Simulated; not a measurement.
# ⁷Li MAS spectrum of paramagnetic LiFePO₄ at two spinning rates

LiFePO₄ in the orthorhombic space group P2₁2₁2₁. Its Fe ions each carry a spin of 2, and some of their spin density reaches the other nuclei. That density was computed with PBEsol (U = 4 eV on Fe), relaxed atoms and all moments parallel, and scaled down to the polarisation that a field gives above the ordering temperature, as S(S + 1)/(T − θ), with θ set to zero, which leaves the size of the shifts rough. The spread of the sidebands comes from the dipole fields of the ions. The spectra are drawn for 11.7 T (193.6 MHz) and 320 K, with lines of a set width; real ones are often much broader and then run together.

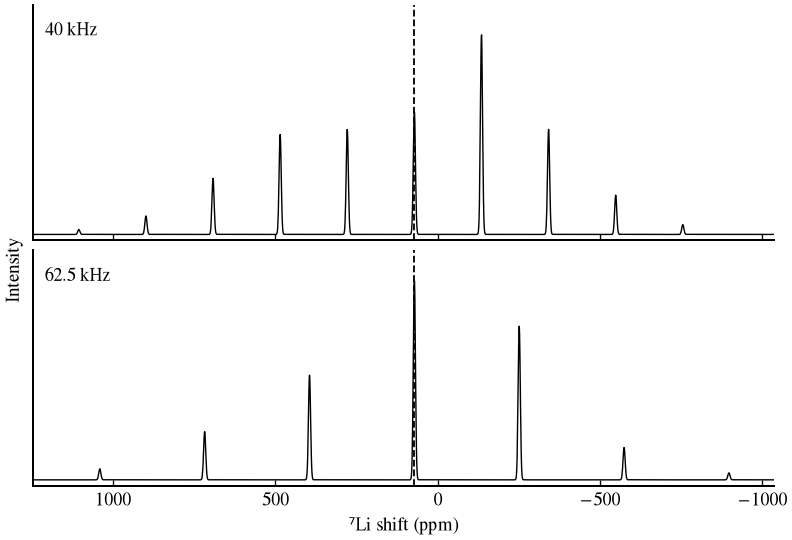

The isotropic line stands at 72 ppm (dashed) in both spectra. All others are sidebands, 207 ppm apart at 40 kHz and 323 ppm at 62.5 kHz, so they move when the rate changes and give themselves away. At 40 kHz a sideband is even stronger than the isotropic line. Orbital shifts and those from an anisotropic g aren't included. The moment is taken as spin alone, though Fe in this state can carry an orbital part. Quadrupolar couplings are left out too. NMR of LiFePO₄ has been measured on another structure (Pnma).

Cost of the run (SCF and fields at the nuclei, PBEsol+U, spin-polarised, LiFePO4, 28 atoms, k-mesh 5×4×3, cutoff 420 eV): 2.9 min of wall time on 4 threads of Arm Neoverse V2, shared host.
